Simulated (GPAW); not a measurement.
# GeAs (P-1): changed settings of a GW run in GPAW

A base run on GeAs (P-1), then changed inputs.

Main program and level: GPAW 26.7.0; LDA and many-body steps on it, plane waves.

## Step 1: Starting point

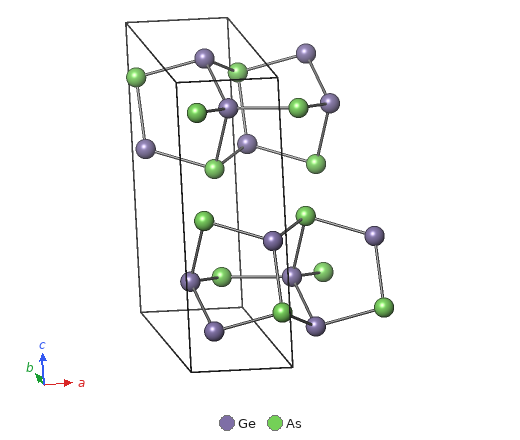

Start, viewed slightly off an axis; germanium purple, arsenic green. 2×1×1 cells are drawn.

As a file:

```
Ge As
1.0
     3.78765    0.00000    0.00000
     1.88800    8.25533    0.00000
     0.00440    2.58536    9.47672
Ge As
6 6
Direct
  0.26012 0.47968 0.20910
  0.73988 0.52032 0.79090
  0.36822 0.26157 0.08083
  0.63178 0.73843 0.91917
  0.93181 0.13502 0.40941
  0.06819 0.86498 0.59059
  0.66232 0.67574 0.17752
  0.33768 0.32426 0.82248
  0.96077 0.07493 0.17438
  0.03923 0.92507 0.82562
  0.34634 0.30657 0.45300
  0.65366 0.69343 0.54700
```

The cell and positions are those that the Materials Project relaxed with its own functionals (PBE, PBE+U or r2SCAN), kept fixed.

## Step 2: Base

This step: GPAW 26.7.0; G0W0 on LDA, plane waves, PAW.

G0W0 replaces the xc potential by the self-energy, built once from these orbitals. Only a window of levels is corrected, while the sums run over the empty bands that the input names.

run.py

```python
import json
import numpy as np
from gpaw.mpi import world
from gpaw.response.g0w0 import G0W0

gw = G0W0('full.gpw',
    filename='gw',
    kpts=[0, 3],
    bands=(25, 29),
    ecut=30,
    nbands=110,
    integrate_gamma='WS',
    ppa=True)
gw.calculate()
res = {mode: {k: v for k, v in r.items() if k != 'sigma_eskwn'}
       for mode, r in gw.all_results.items()}

if world.rank == 0:
    with open('result.json', 'w') as f:
        json.dump(res, f, default=lambda x: x.tolist())
```

Launch:

```console
$ mpirun -n 4 gpaw python run.py
```

Numbers of over 12 decimals in the logs are rounded to 6 here.

The program printed:

```text
Using integrator: PointIntegrator
FrequencyGridDescriptor(from 0.000+0.000j to 0.000+27.211j eV, 2 points)
Nonperiodic BCs:  [False False False]
Using integrator: PointIntegrator
FrequencyGridDescriptor(from 0.000+0.000j to 0.000+27.211j eV, 2 points)
Nonperiodic BCs:  [False False False]
  ___  _ _ _
 |   || | | |
 | | || | | |
 |__ ||_____|
 |___|

BZ k-points: Symmetries present (total): 2

  [... matrices ...]
16 k-points: 4 x 2 x 2 Monkhorst-Pack grid + [1/8,1/4,1/4]
12 k-points in the irreducible part of the Brillouin zone
       k-points in crystal coordinates                weights
   0:     0.00000000    0.00000000    0.00000000          1/16
   1:     0.00000000    0.00000000    0.50000000          1/16
   2:     0.00000000    0.50000000    0.00000000          1/16
   3:     0.00000000    0.50000000    0.50000000          1/16
   4:     0.25000000    0.00000000    0.00000000          2/16
   5:     0.25000000    0.00000000    0.50000000          2/16
   6:     0.25000000    0.50000000    0.00000000          2/16
   7:     0.25000000    0.50000000    0.50000000          2/16
   8:     0.50000000    0.00000000    0.00000000          1/16
   9:     0.50000000    0.00000000    0.50000000          1/16
          ...
  11:     0.50000000    0.50000000    0.50000000          1/16

Distributing spins, k-points and bands (1 x 2 x 4) over 4 processes
Number of blocks: 1

Quasi particle states:
k-points (IBZ indices): [0, 3]
Band range: (25, 29)
  [... matrices ...]
Computational parameters:
Plane wave cut-off: 30 eV
Number of bands: 110
Coulomb cutoff: None
Broadening: 0.1 eV

fxc modes: GW
Kernel: RPA
Using Godby-Needs plasmon-pole approximation:
  Fitting energy: i*E0, E0 = 1.000 Hartree
Summing all q:

Calculating screened Coulomb potential
No Coulomb truncation
FrequencyGridDescriptor(from 0.000+0.000j to 0.000+27.211j eV, 2 points)
Removing empty qpoint cache files...

Calculating chi0 body with:
    Ground state adapter containing:
    Number of spins: 1
    Number of kpoints: 16
    Number of irreducible kpoints: 12
    Number of completely occupied states: 27
    Number of partially occupied states: 27
    Occupied states memory: 16.957397 M / cpu

    Linear response parametrization:
    q_c: [0.0, 0.0, 0.0]
    Number of frequency points: 2
    Planewave cutoff: 30.0
    Number of bands: 110
    Number of planewaves: 117
    Broadening (eta): 1e-06
    comm.size: 4
    kncomm.size: 4
    blockcomm.size: 1

    Memory estimate of potentially large arrays:
        chi0_wGG: 0.417755 M / cpu
Integrating chi0 body.

Symmetries of q_c:
    Direct symmetries (Uq -> q): 2
    Indirect symmetries (TUq -> q): 0
In total 2 allowed symmetries.

  [... matrices ...]
12 groups of equivalent kpoints. 25.0% reduction.

Integral kind: response function
Integrating chi0 head and wings.

Symmetries of q_c:
    Direct symmetries (Uq -> q): 2
    Indirect symmetries (TUq -> q): 0
In total 2 allowed symmetries.

  [... matrices ...]
12 groups of equivalent kpoints. 25.0% reduction.

Integral kind: response function wings

Calculating chi0 body with:
    Ground state adapter containing:
    Number of spins: 1
    Number of kpoints: 16
    Number of irreducible kpoints: 12
    Number of completely occupied states: 27
    Number of partially occupied states: 27
    Occupied states memory: 16.957397 M / cpu

    Linear response parametrization:
[... the further q-points ...]

Results:
f:      Occupation numbers
eps:     KS-eigenvalues [eV]
vxc:     KS vxc [eV]
exx:     Exact exchange [eV]
sigma:   Self-energies [eV]
dsigma:  Self-energy derivatives
Z:       Renormalization factors
qp:      QP-energies [eV]

k-point 0 (0): (0.000, 0.000, 0.000)                GW
band       f     eps     vxc     exx   sigma  dsigma       Z      qp
                                                                   GW
  25   1.000   3.520 -14.604 -15.967   2.197  -0.270   0.787   4.177
  26   1.000   3.671 -14.650 -16.009   2.221  -0.269   0.788   4.350
  27   0.000   5.495 -12.722  -8.829  -2.585  -0.253   0.798   6.539
  28   0.000   5.901 -12.952  -8.772  -2.796  -0.253   0.798   7.006

k-point 1 (3): (0.000, 0.500, 0.500)                GW
band       f     eps     vxc     exx   sigma  dsigma       Z      qp
                                                                   GW
  25   1.000   4.292 -14.186 -15.108   1.801  -0.272   0.786   4.983
  26   1.000   4.704 -14.437 -14.908   1.467  -0.265   0.791   5.492
  27   0.000   5.142 -13.980  -9.938  -2.511  -0.249   0.801   6.368
  28   0.000   5.424 -13.939  -9.959  -2.463  -0.256   0.796   6.630
```

Wall time 74 s (4 MPI ranks of Arm Neoverse V1, shared host); peak memory 2.4 GiB; 4.9 min of CPU time.

Numbers from this step:

```yaml
g0w0_gap_on_the_points_computed: 0.8760 eV
least_direct_g0w0_gap_on_the_computed_points: 0.8760 eV
z_at_the_valence_top: 0.7905
z_at_the_conduction_bottom: 0.8005
starting_gap_on_the_mesh: 0.4377 eV
k_of_the_valence_top: 0, 0.5, 0.5
k_of_the_conduction_bottom: 0, 0.5, 0.5
```

The gap on the mesh goes from 0.44 eV to 0.88 eV, a correction of +0.44 eV.

## Step 3: Treatment of q = 0

run.py, as its differences from that of step 2:

```diff
@@ -9,5 +9,5 @@
     bands=(25, 29),
-    ecut=30,
-    nbands=110,
-    integrate_gamma='WS',
+    ecut=40,
+    nbands=170,
+    integrate_gamma='1BZ',
     ppa=True)
```

Launch:

```console
$ mpirun -n 4 gpaw python run.py
```

The program printed:

```text
Using integrator: PointIntegrator
FrequencyGridDescriptor(from 0.000+0.000j to 0.000+27.211j eV, 2 points)
Nonperiodic BCs:  [False False False]
Using integrator: PointIntegrator
FrequencyGridDescriptor(from 0.000+0.000j to 0.000+27.211j eV, 2 points)
Nonperiodic BCs:  [False False False]
  ___  _ _ _
 |   || | | |
 | | || | | |
 |__ ||_____|
 |___|

BZ k-points: Symmetries present (total): 2

  [... matrices ...]
16 k-points: 4 x 2 x 2 Monkhorst-Pack grid + [1/8,1/4,1/4]
12 k-points in the irreducible part of the Brillouin zone
       k-points in crystal coordinates                weights
   0:     0.00000000    0.00000000    0.00000000          1/16
   1:     0.00000000    0.00000000    0.50000000          1/16
   2:     0.00000000    0.50000000    0.00000000          1/16
[...]
9:     0.50000000    0.00000000    0.50000000          1/16
          ...
  11:     0.50000000    0.50000000    0.50000000          1/16

Distributing spins, k-points and bands (1 x 2 x 4) over 4 processes
Number of blocks: 1

Quasi particle states:
k-points (IBZ indices): [0, 3]
Band range: (25, 29)
  [... matrices ...]
Computational parameters:
Plane wave cut-off: 40 eV
Number of bands: 170
Coulomb cutoff: None
Broadening: 0.1 eV

fxc modes: GW
Kernel: RPA
Using Godby-Needs plasmon-pole approximation:
  Fitting energy: i*E0, E0 = 1.000 Hartree
Summing all q:

Calculating screened Coulomb potential
No Coulomb truncation
FrequencyGridDescriptor(from 0.000+0.000j to 0.000+27.211j eV, 2 points)
Removing empty qpoint cache files...

Calculating chi0 body with:
    Ground state adapter containing:
    Number of spins: 1
    Number of kpoints: 16
    Number of irreducible kpoints: 12
    Number of completely occupied states: 27
    Number of partially occupied states: 27
[...]
Number of frequency points: 2
    Planewave cutoff: 40.0
    Number of bands: 170
    Number of planewaves: 169
    Broadening (eta): 1e-06
    comm.size: 4
    kncomm.size: 4
    blockcomm.size: 1

    Memory estimate of potentially large arrays:
        chi0_wGG: 0.871613 M / cpu
Integrating chi0 body.

Symmetries of q_c:
    Direct symmetries (Uq -> q): 2
    Indirect symmetries (TUq -> q): 0
In total 2 allowed symmetries.

  [... matrices ...]
12 groups of equivalent kpoints. 25.0% reduction.

Integral kind: response function
Integrating chi0 head and wings.

Symmetries of q_c:
    Direct symmetries (Uq -> q): 2
    Indirect symmetries (TUq -> q): 0
In total 2 allowed symmetries.

  [... matrices ...]
12 groups of equivalent kpoints. 25.0% reduction.

Integral kind: response function wings

Calculating chi0 body with:
    Ground state adapter containing:
    Number of spins: 1
    Number of kpoints: 16
    Number of irreducible kpoints: 12
    Number of completely occupied states: 27
    Number of partially occupied states: 27
    Occupied states memory: 16.957397 M / cpu

    Linear response parametrization:
[... the further q-points ...]

Results:
f:      Occupation numbers
eps:     KS-eigenvalues [eV]
vxc:     KS vxc [eV]
exx:     Exact exchange [eV]
sigma:   Self-energies [eV]
dsigma:  Self-energy derivatives
Z:       Renormalization factors
qp:      QP-energies [eV]

k-point 0 (0): (0.000, 0.000, 0.000)                GW
band       f     eps     vxc     exx   sigma  dsigma       Z      qp
                                                                   GW
  25   1.000   3.520 -14.604 -15.967   1.980  -0.283   0.779   4.001
  26   1.000   3.671 -14.650 -16.009   1.998  -0.282   0.780   4.169
  27   0.000   5.495 -12.722  -8.829  -2.914  -0.267   0.790   6.269
[...]
k-point 1 (3): (0.000, 0.500, 0.500)                GW
band       f     eps     vxc     exx   sigma  dsigma       Z      qp
                                                                   GW
[...]
27   0.000   5.142 -13.980  -9.938  -2.805  -0.263   0.792   6.121
  28   0.000   5.424 -13.939  -9.959  -2.788  -0.271   0.787   6.361
```

Run time: 6.5 min. Hardware: 4 MPI ranks; peak memory 2.4 GiB.

This step gave:

- G0W0 gap on the points computed: 0.8508 eV
- least direct G0W0 gap on the computed points: 0.8508 eV
- Z at the valence top: 0.7820
- Z at the conduction bottom: 0.7919
- starting gap on the mesh: 0.4377 eV
- k of the valence top: 0, 0.5, 0.5
- k of the conduction bottom: 0, 0.5, 0.5

Against G0W0 in GPAW (4×2×2 mesh, 110 bands, screening to 30 eV, Godby-Needs plasmon pole), the gap moves by −0.025 eV.

## Step 4: No empty band in the sums

run.py, as its differences from that of step 3:

```diff
@@ -10,4 +10,4 @@
     ecut=40,
-    nbands=170,
-    integrate_gamma='1BZ',
+    nbands=27,
+    integrate_gamma='WS',
     ppa=True)
```

Launch:

```console
$ mpirun -n 4 gpaw python run.py
```

The program printed:

```text
Using integrator: PointIntegrator
FrequencyGridDescriptor(from 0.000+0.000j to 0.000+27.211j eV, 2 points)
Nonperiodic BCs:  [False False False]
Using integrator: PointIntegrator
FrequencyGridDescriptor(from 0.000+0.000j to 0.000+27.211j eV, 2 points)
Nonperiodic BCs:  [False False False]
  ___  _ _ _
 |   || | | |
 | | || | | |
 |__ ||_____|
 |___|

BZ k-points: Symmetries present (total): 2

  [... matrices ...]
16 k-points: 4 x 2 x 2 Monkhorst-Pack grid + [1/8,1/4,1/4]
12 k-points in the irreducible part of the Brillouin zone
       k-points in crystal coordinates                weights
   0:     0.00000000    0.00000000    0.00000000          1/16
   1:     0.00000000    0.00000000    0.50000000          1/16
   2:     0.00000000    0.50000000    0.00000000          1/16
[...]
9:     0.50000000    0.00000000    0.50000000          1/16
          ...
  11:     0.50000000    0.50000000    0.50000000          1/16

Distributing spins, k-points and bands (1 x 2 x 4) over 4 processes
Number of blocks: 1

Quasi particle states:
k-points (IBZ indices): [0, 3]
Band range: (25, 29)
  [... matrices ...]
Computational parameters:
Plane wave cut-off: 40 eV
Number of bands: 27
Coulomb cutoff: None
Broadening: 0.1 eV

fxc modes: GW
Kernel: RPA
Using Godby-Needs plasmon-pole approximation:
  Fitting energy: i*E0, E0 = 1.000 Hartree
Summing all q:

Calculating screened Coulomb potential
No Coulomb truncation
FrequencyGridDescriptor(from 0.000+0.000j to 0.000+27.211j eV, 2 points)
Removing empty qpoint cache files...

Calculating chi0 body with:
    Ground state adapter containing:
    Number of spins: 1
    Number of kpoints: 16
    Number of irreducible kpoints: 12
    Number of completely occupied states: 27
    Number of partially occupied states: 27
[...]
Number of frequency points: 2
    Planewave cutoff: 40.0
    Number of bands: 27
    Number of planewaves: 169
    Broadening (eta): 1e-06
    comm.size: 4
    kncomm.size: 4
    blockcomm.size: 1

    Memory estimate of potentially large arrays:
        chi0_wGG: 0.871613 M / cpu
Integrating chi0 body.

Symmetries of q_c:
    Direct symmetries (Uq -> q): 2
    Indirect symmetries (TUq -> q): 0
In total 2 allowed symmetries.

  [... matrices ...]
12 groups of equivalent kpoints. 25.0% reduction.

Integral kind: response function
Integrating chi0 head and wings.

Symmetries of q_c:
    Direct symmetries (Uq -> q): 2
    Indirect symmetries (TUq -> q): 0
In total 2 allowed symmetries.

  [... matrices ...]
12 groups of equivalent kpoints. 25.0% reduction.

Integral kind: response function wings

Calculating chi0 body with:
    Ground state adapter containing:
    Number of spins: 1
    Number of kpoints: 16
    Number of irreducible kpoints: 12
    Number of completely occupied states: 27
    Number of partially occupied states: 27
    Occupied states memory: 16.957397 M / cpu

    Linear response parametrization:
[... the further q-points ...]

Results:
f:      Occupation numbers
eps:     KS-eigenvalues [eV]
vxc:     KS vxc [eV]
exx:     Exact exchange [eV]
sigma:   Self-energies [eV]
dsigma:  Self-energy derivatives
Z:       Renormalization factors
qp:      QP-energies [eV]

k-point 0 (0): (0.000, 0.000, 0.000)                GW
band       f     eps     vxc     exx   sigma  dsigma       Z      qp
                                                                   GW
  25   1.000   3.520 -14.604 -15.967     nan     nan     nan     nan
  26   1.000   3.671 -14.650 -16.009     nan     nan     nan     nan
  27   0.000   5.495 -12.722  -8.829     nan     nan     nan     nan
[...]
k-point 1 (3): (0.000, 0.500, 0.500)                GW
band       f     eps     vxc     exx   sigma  dsigma       Z      qp
                                                                   GW
[...]
27   0.000   5.142 -13.980  -9.938     nan     nan     nan     nan
  28   0.000   5.424 -13.939  -9.959     nan     nan     nan     nan
```

The job ended after 16 s (4 MPI ranks; peak memory 2.4 GiB).

The run ended normally, though the input holds a fault or crude settings.

The fault put into this input: no empty band in the sums.

## Step 5: The runs together

Times are wall times on 4 MPI ranks of Arm Neoverse V1, shared host, good to a factor of about two.

```tsv
run	mesh	bands	screening cutoff (eV)	DFT gap (eV)	gap on the mesh (eV)	direct (eV)	time
base	4×2×2	110	30	0.438	0.876	0.876	74 s
treatment of q = 0	4×2×2	170	40	0.438	0.851	0.851	6.5 min
```

## Step 6: Results

| Property | Result |
| --- | --- |
| base | 0.876 eV |
| treatment of q = 0 | 0.851 eV |
| known limits | not at the basis limit; no spin-orbit coupling; coarse k mesh |

Treatment of q = 0: −0.025 eV against base (keys changed: ecut_chi, nbands and integrate_gamma; the shift is their joint effect). Bands and cutoff are finite, so the gap is not at the basis limit. The miss can reach some tenths of an eV and take either sign; the mesh is an error of its own. These stock PAW sets were not made for GW; the filled d or f shell of As and Ge lies in the frozen core, which bears on start and correction. In the G0W0 runs levels were corrected at 2 k points alone, so a gap called «on the mesh» is the least over those, and an edge elsewhere would be missed. The 4×2×2 mesh is coarse for this cell, which bears on the long-range parts of exchange and screening. The many-body steps are scalar-relativistic: spin-orbit coupling is not in them.

[Paths, hosts, dates, memory and timing lines, banners, echoed tables and standing remarks are left out of the program output.]

[Logs are printed without paths, hosts, clocks, repeated set-up lines and the standing remarks that a program may print on its own settings, such as how far it seeks lower states.]

[Runs of the session that timed out or met a known fault of the program may be left out.]

[Hosts, paths, dates, database ids (printed as entryN), source tags and the programs' standing remarks are cut or masked in the printed files.]
